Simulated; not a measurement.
# CuCl (R3m): the cell at rest, part 2 of 2

Task: relax CuCl (R3m) tightly.

DFT LDA, scalar-relativistic, plane waves, PAW; PAW set soft_1.

So far. Step 2 (A coarse first look): The coarse mesh shows a gap of 0.41 eV and a pressure of -5.8 GPa.

### 5. Tight relaxation

Phonons need a cell at rest on their own settings, so the relaxation is repeated with tight tolerances on forces and stress, using the mesh and the filling of the phonon run that follows.

input.yaml

```yaml
crystal:
  lattice:
    - [1.8421888924, 1.063588253, 3.0030764874]
    - [-1.8421888924, 1.063588253, 3.0030764874]
    - [0.0, -2.1271765059, 3.0030764874]
  atoms:
    - { symbol: Cu, position: [0.9912881128, 0.9912881128, 0.9912881128] }
    - { symbol: Cl, position: [0.2417118872, 0.2417118872, 0.2417118872] }
kpoints:
  mp_grid: { grid: [9, 9, 9] }
hamiltonian:
  xc: lda
  pseudopotentials: { kind: paw, paw: { folder: soft_1 }, xc_functional: pbe }
scf:
  occupations: { method: fixed }
output:
  forces: true
  stress: true
  eigenvalues: true
  write_density: true
  write_potential: true
  elf: true
  volumetric_format: npy
relax:
  adjacent_minimum: "off"
  f_tol: 0.001
  max_steps: 60
  cell: { stress_tol: 0.01 }
```

Started as:

```bash
> dft run input.yaml --threads 4 --pin off --max-ram 10240MiB --backend cpu --events-out ev --progress --plain --runs-dir out
```

Numbers of over 12 decimals in the logs are rounded to 6 here.

The log of the run:

```text
[...]
Crystal: 2 atoms, lattice volume = 35.304 Å³
Basis set: ecut = 420 eV, 701 PW (Γ)
Bands: 17, of which v1, the nominal top of the filled ones, is band 13 counted from 1 (12 counted from 0)
Symmetry: 6 space group operations
[...]
k-points: 85 of 729 (time reversal used)
[...]
k-point 84: bands = [... 9 lower, 6.5255, 6.6590, 7.5099, 7.6587, 11.8723, 14.6909, 15.7626, 15.9759]
--- Relaxed structure (4 steps of the walk, 4 accepted, 1 SCFs on fresh bases) ---
[...]
cell:  # Å, volume = 35.2963 Å³
    - [1.841042, 1.062926, 3.006153]
    - [-1.841042, 1.062926, 3.006153]
    - [0, -2.125852, 3.006153]
  atoms:
    - { symbol: Cu, position: [0.991490, 0.991490, 0.991490] }
    - { symbol: Cl, position: [0.241510, 0.241510, 0.241510] }
[key lines of the parts left out:]
SCF converged after 10 iterations
Free energy (F): -7600.574954 eV
Fermi energy:    8.443100 eV
P = ⅓ Tr σ = 0.0009 GPa (0.009 kbar)
```

Wall time 3.9 s (4 threads of Intel Xeon 6975P-C (Granite Rapids), shared host); peak memory 0.45 GiB; 14 s of CPU time.

Step by step:

| step | energy less that of the first step (eV) | largest force component (eV/Å) | pressure (GPa) | volume (Å³) |
| --- | --- | --- | --- | --- |
| 1 | 0.0000 | 0.0013 | -0.02 | 35.30 |
| 2 | 0.0000 | 0.0020 | -0.01 | 35.30 |
| 3 | 0.0000 | 0.0030 | 0.00 | 35.30 |
| 4 | 0.0000 | 0.0001 | 0.00 | 35.30 |
| 5* | 0.0000 | 0.0001 | 0.00 | 35.30 |

Relaxation steps marked * repeat the geometry before them on a plane-wave basis chosen anew for their cell, so energy and pressure can jump there.

The run keeps the 6 symmetry operations that it works with, so distortions that break them were not tested.

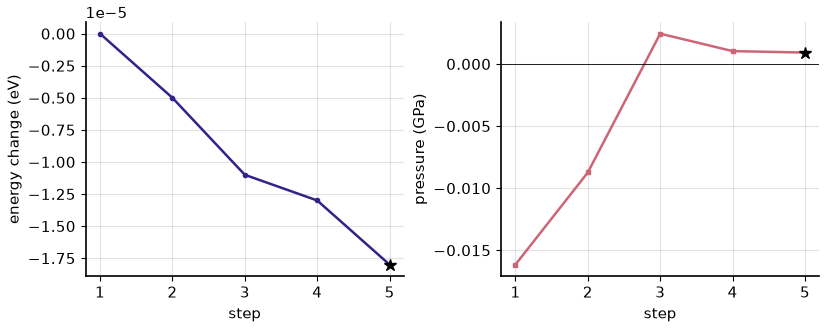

Energy and pressure along the relaxation. Stars mark steps on a basis chosen anew.

| cell as run | before | after | change |
| --- | --- | --- | --- |
| a (Å) | 3.680 | 3.682 | +0.0 % |
| b (Å) | 3.680 | 3.682 | +0.0 % |
| c (Å) | 3.680 | 3.682 | +0.0 % |
| α (°) | 60.08 | 60.00 | -0.1 % |
| β (°) | 60.08 | 60.00 | -0.1 % |
| γ (°) | 60.08 | 60.00 | -0.1 % |
| volume (Å³/atom) | 17.65 | 17.65 | -0.0 % |

The relaxed structure:

```
Cu Cl
1.0
     1.84104    1.06293    3.00615
    -1.84104    1.06293    3.00615
     0.00000   -2.12585    3.00615
Cu Cl
1 1
Direct
  0.99149 0.99149 0.99149
  0.24151 0.24151 0.24151
```

This step gave:

```
pressure           : 9.19e-4 GPa
gap on the k-mesh  : 0.6391 eV
direct gap on mesh : 0.6391 eV
```

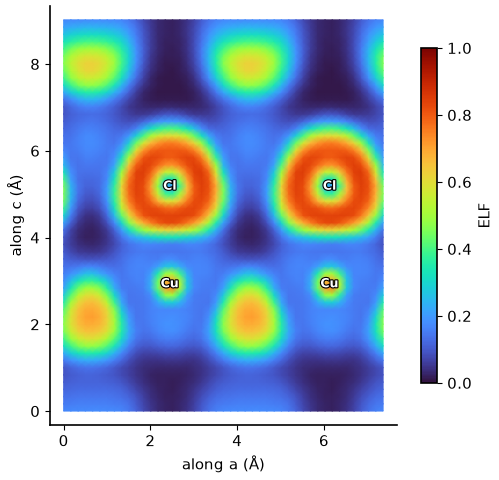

ELF in the ac plane of the conventional cell at fractional y = 0.333, with atoms of Cu and Cl within 0.2 Å of it. It is the smooth field of the valence electrons, not physical close to the nuclei.

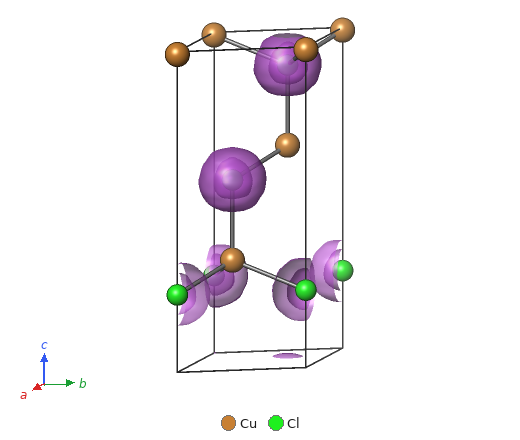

Surface of ELF = 0.79. Bonds to atoms that aren't drawn are left out.

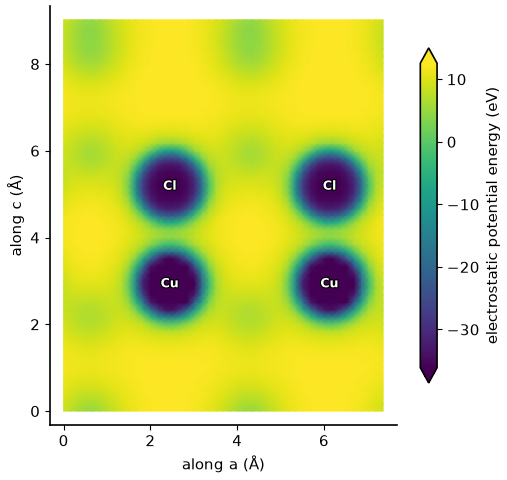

Electrostatic potential energy in the ac plane of the conventional cell at fractional y = 0.333, with atoms of Cu and Cl within 0.2 Å of it. With pseudopotentials it is smooth inside the atoms' cores, unlike the true potential.

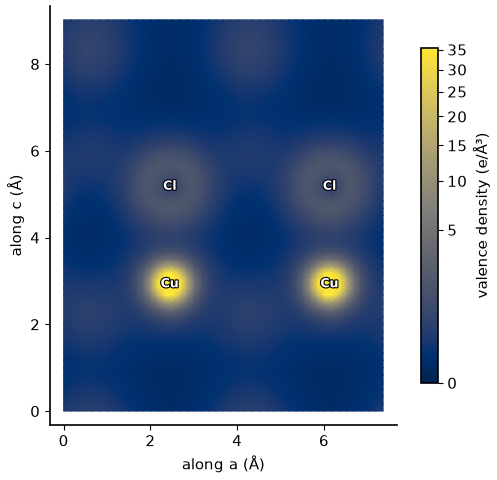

Valence density in the ac plane of the conventional cell at fractional y = 0.333, with atoms of Cu and Cl within 0.2 Å of it. It is the smooth field of the valence electrons, not physical close to the nuclei. The colour scale is stretched toward low values.

The largest force component left is 0.067 meV/Å and the pressure is 0.001 GPa, within the tolerances set. The cell now holds 17.65 Å³/atom. Within 0.01 Å the structure now has space group F-43m, not the R3m of the start.

### 6. Results

```
space group after relaxation (within 0.01 Å) : F-43m
lattice constant a                           : 5.207 Å
lattice constant b                           : 5.207 Å
lattice constant c                           : 5.207 Å
volume per atom                              : 17.6 Å³
gap on the k-mesh                            : 0.639 eV
```

**Reading.** The largest force component left is 0.067 meV/Å and the pressure is 0.001 GPa, within the tolerances set. The cell now holds 17.65 Å³/atom. Within 0.01 Å the structure now has space group F-43m, not the R3m of the start. The relaxation keeps the symmetry of its start, so it says nothing on stability against lower symmetry. The relaxed cell left the space group of the starting entry, even within 0.1 Å, so it may not be the phase that the entry, or a measurement on it, describes. The PAW files were made for PBE and serve the other functionals too.

[Logs are printed without paths, hosts, clocks, repeated set-up lines and the standing remarks that a program may print on its own settings, such as how far it seeks lower states.]

[Hosts, paths, dates, database ids (printed as entryN), source tags and the programs' standing remarks are cut or masked in the printed files.]
